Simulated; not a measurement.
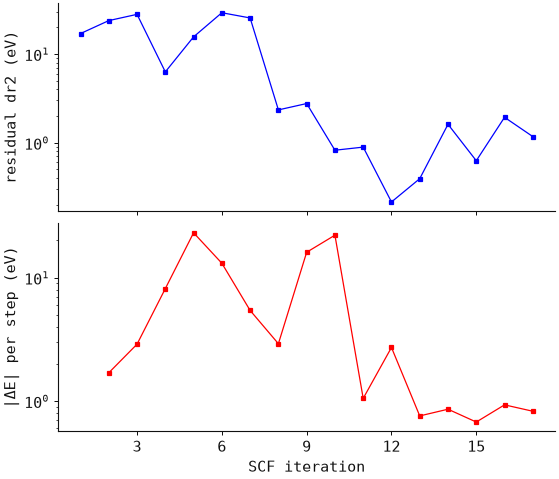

The plot shows the SCF iterations of a calculation: density residual dr2, step-to-step change of the Harris–Foulkes energy.

Ta (7 atoms in the cell), run with an electronic-structure code.

```
crystal:
  lattice:
    - [-1.65128, 1.65128, -1.65128]
    - [-3.30256, -3.30256, 0.0]
    - [-1.8554041452, 5.1579641452, 8.6646482905]
  atoms:
    - { symbol: Ta, position: [0.7130881525, 0.5696322288, 0.0678144576] }
    - { symbol: Ta, position: [-0.0155726151, -0.0233589226, 0.8818321548] }
    - { symbol: Ta, position: [0.1368678967, 0.705301845, 0.33915369] }
    - { symbol: Ta, position: [0.4249780246, 0.1374670369, 0.2034840738] }
    - { symbol: Ta, position: [0.5606476408, 0.8409714612, 0.6104929224] }
    - { symbol: Ta, position: [0.8487577687, 0.2731366531, 0.4748233062] }
    - { symbol: Ta, position: [0.2725375129, 0.4088062693, 0.7461625386] }
basis:
  ecutwfc: 420
kpoints:
  mp_grid: { grid: [16, 10, 5] }
hamiltonian:
  xc: pbe
  hubbard: { sites: [{ species: Ta, l: d, u_eff: 20.0 }] }
scf:
  occupations: { method: gaussian, width: 0.15 }
  max_iter: 75
output:
  forces: true
  eigenvalues: true
  stress: true
```

Command:
```bash
dft run input.yaml --threads 2 --pin off --max-ram 5120MiB --backend cpu --events-out ev --progress --plain --runs-dir out
```

How did this run end?

It did not finish: the time limit cut it off after 17 iterations. The residual wanders between about 0.21 and 1.9 over the last 7 steps, with no lasting fall.

Read the residual at the first and at the last step drawn.

It starts near 17 and ends near 1.2 eV.

What lies behind the failure?

The input holds a fault, an enormous or negative U: hamiltonian.hubbard set to {"sites": [{"species": "Ta", "l": "d", "u_eff": 20.0}]}. The plot doesn't show it to be the cause; the time allowed was short.

The run behind this (7 atoms in its input) was stopped at its time limit after 3.2 min of wall time on 2 threads of Arm Neoverse V2, with a peak memory of 3 GiB. The host was shared with other jobs. The program was a development build.
